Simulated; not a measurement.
# CH₆AlNSi: single points with varied inputs, part 2 of 2

Gaussian basis; the settings change from run to run.

**7. PBE/def2-SVPD**

Options: multiplicity 3, atoms shaken by 0.03 Å, density fitting with cc-pVTZ-jkfit, D4 dispersion, the search for lower states set to off.

Input file in.yaml:

```yaml
crystal:
  periodic: [false, false, false]
  atoms:
    - {symbol: N, position_ang: [-1.517102, 0.252242, -0.741261]}
    - {symbol: C, position_ang: [-0.431840, 0.041436, -0.171220]}
    - {symbol: Al, position_ang: [0.864708, 1.640109, -0.120296]}
    - {symbol: Si, position_ang: [-0.017607, -1.679744, 0.456646]}
    - {symbol: H, position_ang: [-1.655480, 1.220488, -1.037003]}
    - {symbol: H, position_ang: [0.145510, 2.917193, -0.760457]}
    - {symbol: H, position_ang: [2.273436, 1.669141, 0.515010]}
    - {symbol: H, position_ang: [-1.113156, -2.569667, 0.251431]}
    - {symbol: H, position_ang: [0.247517, -1.571823, 1.936167]}
    - {symbol: H, position_ang: [1.248219, -2.160831, -0.208645]}
basis:
  gaussian: {orbitals: def2-SVPD, fitting: {mean_field: cc-pVTZ-jkfit}}
magnetization: {spin_polarized: true, initial_magnetization: 2}
hamiltonian: {xc: {name: PBE}, dispersion: d4}
scf: {lower_state_search: off}
```

Started as:

```console
dft run in.yaml --threads 2 --pin off --events-out ev --progress --plain --max-ram 4352MiB
```

Log:

```text
Functional definition: PBE
  name "PBE"
  cite "Perdew, Burke & Ernzerhof, Phys. Rev. Lett. 77, 3865 (1996) doi:10.1103/PhysRevLett.77.3865"
  parent pbe
  parameter kappa = 0.804
  parameter beta = 0.06672455060314922
  exchange = pbe_x(kappa = kappa, mu = beta*pi^2/3)
  correlation = pbe_c(beta = beta)
these checks for a lower state are left out or cut short: stability, starts, cluster_reference, orbital_swaps, neighbouring_geometries, increment
580 factors; integrals over basis functions are off by at most 1.5e-1 eV
mean field evaluation 1: about -17069.3466 eV, gradient 4.0e1 eV
mean field evaluation 2: about -17000.2294 eV, gradient 1.0e2 eV
mean field evaluation 4: about -17074.8503 eV, gradient 2.5e1 eV
mean field evaluation 8: about -17078.0583 eV, gradient 1.8e-1 eV
mean field evaluation 16: about -17078.0560 eV, gradient 6.7e-5 eV
mean field -17078.05596245 eV, -627.6069806979 hartree, gradient 3.7e-6 eV, S^2 2.004479; 0 other end points of the search recorded, 0 dependent functions left out
reference -17078.05601802 eV, -627.6069827402 hartree; 24, 22 occupied and 112, 114 virtual orbitals, 580 factors
Total energy: -17078.26633828 eV, -627.6147118671 hartree
Checks for a lower state left out: stability, starts, cluster_reference, orbital_swaps, neighbouring_geometries, increment
```

Run time: 1.7 s. Hardware: 2 threads of Arm Neoverse V2, shared host; peak memory 0.43 GiB.

⟨S²⟩ 2.004.

**8. r2SCAN0/6-31++G****

Options: atoms shaken by 0.03 Å, D4 dispersion.

Input file in.yaml:

```yaml
crystal:
  periodic: [false, false, false]
  atoms:
    - {symbol: N, position_ang: [-1.514690, 0.275181, -0.789279]}
    - {symbol: C, position_ang: [-0.400295, 0.023507, -0.177429]}
    - {symbol: Al, position_ang: [0.830142, 1.689648, -0.110205]}
    - {symbol: Si, position_ang: [0.053736, -1.579540, 0.469947]}
    - {symbol: H, position_ang: [-1.671291, 1.195087, -1.073246]}
    - {symbol: H, position_ang: [0.189932, 2.930770, -0.776628]}
    - {symbol: H, position_ang: [2.259619, 1.640571, 0.448139]}
    - {symbol: H, position_ang: [-1.182911, -2.591210, 0.207338]}
    - {symbol: H, position_ang: [0.284742, -1.513578, 1.929328]}
    - {symbol: H, position_ang: [1.224354, -2.093910, -0.220925]}
basis:
  gaussian: {orbitals: "6-31++G**"}
hamiltonian: {xc: {name: r2SCAN0}, dispersion: d4}
```

Same command.

Log:

```text
Functional definition: r2SCAN0
  name "r2SCAN0"
  cite "Bursch, Neugebauer, Ehlert & Grimme, J. Chem. Phys. 156, 134105 (2022) doi:10.1063/5.0086040"
  cite "Furness, Kaplan, Ning, Perdew & Sun, J. Phys. Chem. Lett. 11, 8208 (2020) doi:10.1021/acs.jpclett.0c02405"
  cite "Furness, Kaplan, Ning, Perdew & Sun, J. Phys. Chem. Lett. 11, 9248 (2020) doi:10.1021/acs.jpclett.0c03077"
  parent r2scan
  parameter a = 0.25
  parameter k0 = 0.174
  parameter k1 = 0.065
  parameter a1 = 4.9479
  exchange = (1 - a)*r2scan_x(k0 = k0, k1 = k1, a1 = a1) + a*exact_x
  correlation = r2scan_c
1272 factors; their error is unknown
mean field evaluation 1: about -17086.8805 eV, gradient 4.9e1 eV
mean field evaluation 2: about -17065.2828 eV, gradient 9.5e1 eV
mean field evaluation 4: about -17092.3977 eV, gradient 1.3e1 eV
mean field evaluation 8: about -17092.8411 eV, gradient 3.0e-1 eV
mean field evaluation 16: about -17092.8413 eV, gradient 3.6e-5 eV
mean field -17092.84125486 eV, -628.1503301722 hartree, gradient 3.6e-5 eV, S^2 0.000000; 0 other end points of the search recorded, 0 dependent functions left out
reference -17092.84128466 eV, -628.1503312674 hartree; 23, 23 occupied and 97, 97 virtual orbitals, 1272 factors
Total energy: -17092.90234966 eV, -628.1525753647 hartree
```

Run time: 3.9 s. Hardware: 2 threads of Arm Neoverse V2, shared host; peak memory 0.43 GiB.

**9. PBE0/def2-SVPD**

Set apart from the defaults: D3(BJ) with three-body dispersion.

Input file in.yaml:

```yaml
crystal:
  periodic: [false, false, false]
  atoms:
    - {symbol: N, position_ang: [-1.540107, 0.254188, -0.750317]}
    - {symbol: C, position_ang: [-0.389568, 0.091452, -0.201570]}
    - {symbol: Al, position_ang: [0.835477, 1.657453, -0.132517]}
    - {symbol: Si, position_ang: [-0.008850, -1.633000, 0.474955]}
    - {symbol: H, position_ang: [-1.670135, 1.215462, -1.091491]}
    - {symbol: H, position_ang: [0.184359, 2.946499, -0.797007]}
    - {symbol: H, position_ang: [2.288636, 1.644010, 0.503394]}
    - {symbol: H, position_ang: [-1.134117, -2.575637, 0.258157]}
    - {symbol: H, position_ang: [0.292409, -1.512782, 1.929311]}
    - {symbol: H, position_ang: [1.225098, -2.138644, -0.189915]}
basis:
  gaussian: {orbitals: def2-SVPD}
hamiltonian: {xc: {name: PBE0}, dispersion: d3bjatm}
output: {forces: true}
```

Same command.

Log:

```text
Functional definition: PBE0
  name "PBE0"
  cite "Adamo & Barone, J. Chem. Phys. 110, 6158 (1999) doi:10.1063/1.478522"
  cite "Perdew, Burke & Ernzerhof, Phys. Rev. Lett. 77, 3865 (1996) doi:10.1103/PhysRevLett.77.3865"
  parent pbe
  parameter a = 0.25
  parameter kappa = 0.804
  parameter beta = 0.06672455060314922
  exchange = (1 - a)*pbe_x(kappa = kappa, mu = beta*pi^2/3) + a*exact_x
  correlation = pbe_c(beta = beta)
1218 factors; their error is unknown
mean field evaluation 1: about -17077.5675 eV, gradient 4.0e1 eV
mean field evaluation 2: about -17069.9899 eV, gradient 6.7e1 eV
mean field evaluation 4: about -17081.4782 eV, gradient 6.6e0 eV
mean field evaluation 8: about -17081.6915 eV, gradient 3.1e-2 eV
mean field -17081.69147845 eV, -627.7405834468 hartree, gradient 1.6e-5 eV, S^2 0.000000; 0 other end points of the search recorded, 0 dependent functions left out
the calculation of the forces begins
reference -17081.69152422 eV, -627.7405851286 hartree; 23, 23 occupied and 113, 113 virtual orbitals, 1218 factors
Total energy: -17081.88209510 eV, -627.7475884793 hartree
Atom 0 at    -1.540107     0.254188    -0.750317 Å, force    -0.171315     0.044546    -0.088328 eV/Å
Atom 1 at    -0.389568     0.091452    -0.201570 Å, force     0.109724     0.004776     0.045787 eV/Å
Atom 2 at     0.835477     1.657453    -0.132517 Å, force     0.060135     0.054219     0.010993 eV/Å
Atom 3 at    -0.008850    -1.633000     0.474955 Å, force     0.019703    -0.062994     0.027625 eV/Å
Atom 4 at    -1.670135     1.215462    -1.091491 Å, force    -0.075740     0.035208    -0.043026 eV/Å
Atom 5 at     0.184359     2.946499    -0.797007 Å, force    -0.009793     0.036220    -0.015299 eV/Å
Atom 6 at     2.288636     1.644010     0.503394 Å, force     0.029644    -0.003600     0.013795 eV/Å
Atom 7 at    -1.134117    -2.575637     0.258157 Å, force    -0.096764    -0.070230    -0.021709 eV/Å
Atom 8 at     0.292409    -1.512782     1.929311 Å, force     0.027295     0.007799     0.126273 eV/Å
Atom 9 at     1.225098    -2.138644    -0.189915 Å, force     0.107111    -0.045943    -0.056113 eV/Å
Dipole moment:     0.243727     0.226115     0.038847 e Å
```

Run time: 2.6 s. Hardware: 2 threads of Arm Neoverse V2, shared host; peak memory 0.43 GiB.

Largest force 0.198 eV/Å, dipole 1.61 D.

**10. B3LYP5/cc-pVTZ-DK**

Options: the search for lower states set to off.

in.yaml, as its differences from that of step 9:

```diff
@@ -14,4 +14,5 @@
 basis:
-  gaussian: {orbitals: def2-SVPD}
-hamiltonian: {xc: {name: PBE0}, dispersion: d3bjatm}
+  gaussian: {orbitals: cc-pVTZ-DK}
+hamiltonian: {xc: {name: B3LYP5}}
+scf: {lower_state_search: off}
 output: {forces: true}
```

Same command.

Log:

```text
Functional definition: B3LYP5
  name "B3LYP5"
  cite "Stephens, Devlin, Chabalowski & Frisch, J. Phys. Chem. 98, 11623 (1994) doi:10.1021/j100096a001"
  cite "Becke, Phys. Rev. A 38, 3098 (1988) doi:10.1103/PhysRevA.38.3098"
  cite "Lee, Yang & Parr, Phys. Rev. B 37, 785 (1988) doi:10.1103/PhysRevB.37.785"
  cite "Vosko, Wilk & Nusair, Can. J. Phys. 58, 1200 (1980) doi:10.1139/p80-159"
  parameter a0 = 0.2
  parameter ax = 0.72
  parameter ac = 0.81
  exchange = (1 - a0 - ax)*slater_x + ax*b88_x + a0*exact_x
  correlation = (1 - ac)*vwn5_c + ac*lyp_c
these checks for a lower state are left out or cut short: stability, starts, cluster_reference, orbital_swaps, neighbouring_geometries, increment
1272 factors; their error is unknown
mean field evaluation 1: about -17119.2535 eV, gradient 5.2e1 eV
mean field evaluation 2: about -17069.7527 eV, gradient 1.2e2 eV
mean field evaluation 4: about -17124.9563 eV, gradient 1.4e1 eV
mean field evaluation 8: about -17125.4738 eV, gradient 1.5e-1 eV
mean field evaluation 16: about -17125.5295 eV, gradient 3.0e-4 eV
mean field -17125.52954730 eV, -629.3516027623 hartree, gradient 7.0e-6 eV, S^2 0.000000; 0 other end points of the search recorded, 0 dependent functions left out
the calculation of the forces begins
reference -17125.52984646 eV, -629.3516137562 hartree; 23, 23 occupied and 189, 189 virtual orbitals, 1272 factors
Total energy: -17125.52984646 eV, -629.3516137562 hartree
Relativity: scalar
Atom 0 at    -1.540107     0.254188    -0.750317 Å, force    -0.190927     0.033443    -0.093536 eV/Å
Atom 1 at    -0.389568     0.091452    -0.201570 Å, force     0.094081     0.050151     0.025400 eV/Å
Atom 2 at     0.835477     1.657453    -0.132517 Å, force     0.092081     0.126944     0.003352 eV/Å
Atom 3 at    -0.008850    -1.633000     0.474955 Å, force     0.038287    -0.191311     0.073926 eV/Å
Atom 4 at    -1.670135     1.215462    -1.091491 Å, force    -0.037069     0.002066    -0.016378 eV/Å
Atom 5 at     0.184359     2.946499    -0.797007 Å, force     0.032726    -0.020343     0.019925 eV/Å
Atom 6 at     2.288636     1.644010     0.503394 Å, force    -0.029719     0.012733    -0.016837 eV/Å
Atom 7 at    -1.134117    -2.575637     0.258157 Å, force     0.033632     0.011483     0.011505 eV/Å
Atom 8 at     0.292409    -1.512782     1.929311 Å, force    -0.006717    -0.019117    -0.025395 eV/Å
Atom 9 at     1.225098    -2.138644    -0.189915 Å, force    -0.026375    -0.006049     0.018038 eV/Å
Dipole moment:     0.216979     0.213564     0.030894 e Å
Checks for a lower state left out: stability, starts, cluster_reference, orbital_swaps, neighbouring_geometries, increment
```

Wall time 3.7 s (2 threads of Arm Neoverse V2, shared host); peak memory 0.51 GiB.

Largest force 0.215 eV/Å, dipole 1.47 D.

**11. All runs side by side**

```
                 level  charge  multiplicity              geometry  functions  energy (eV)   time
     PBE0-DH/6-31++G**       0             1               relaxed        120   -17085.777    7 s
            PBE/STO-3G       0             3  shaken, point charge         34   -16875.481  1.2 s
rPW86-PBE/ANO-RCC-VTZP       0             1               relaxed        212   -17150.974   16 s
          B3LYP5/6-31G       0             1               relaxed         56   -17090.881  1.8 s
          PBE0/pcseg-2       0             1               relaxed        212   -17089.775  1.8 s
         PBE/def2-SVPD       0             3                shaken        136   -17078.266  1.7 s
     r2SCAN0/6-31++G**       0             1                shaken        120   -17092.902  3.9 s
        PBE0/def2-SVPD       0             1               relaxed        136   -17081.882  2.6 s
     B3LYP5/cc-pVTZ-DK       0             1               relaxed        212   -17125.530  3.7 s
```

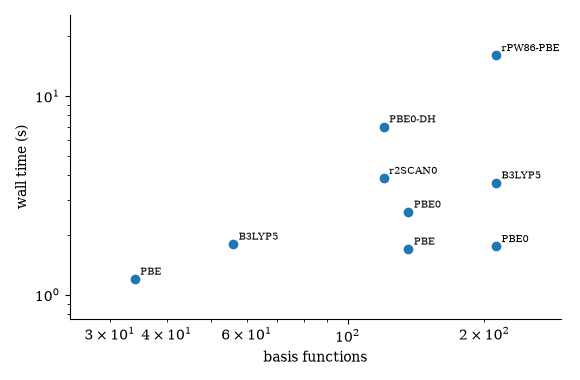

Wall time against the number of basis functions (shared host).

**12. Outcome**

This closing draws on all 2 parts.

| quantity | value |
| --- | --- |
| runs | 9 |
| quickest | PBE/STO-3G, 1.2 s |
| slowest | rPW86-PBE/ANO-RCC-VTZP, 16 s |
| spread of total energies, same state and geometry | 69.1 eV |
| dipole, same state and geometry | 1.43 to 1.84 D |

What this shows: Run time spans a factor of 13, from PBE/STO-3G to rPW86-PBE/ANO-RCC-VTZP. The jobs differ in tasks and options as well as level. Total energies at one charge and spin differ by 69 eV between levels, so only differences within one level mean anything. Some of these runs are scalar-relativistic and others not, which shifts the totals of all-electron atoms past neon by eV; core potentials, where a basis has them, take the core out of the total altogether. At the PBE0-D4/def2-TZVP geometry and in the same state, runs without warnings or point charges leave forces up to 0.68 eV/Å (rPW86-PBE/ANO-RCC-VTZP). At that geometry and state the dipole changes by 28 % between the lowest and highest value.
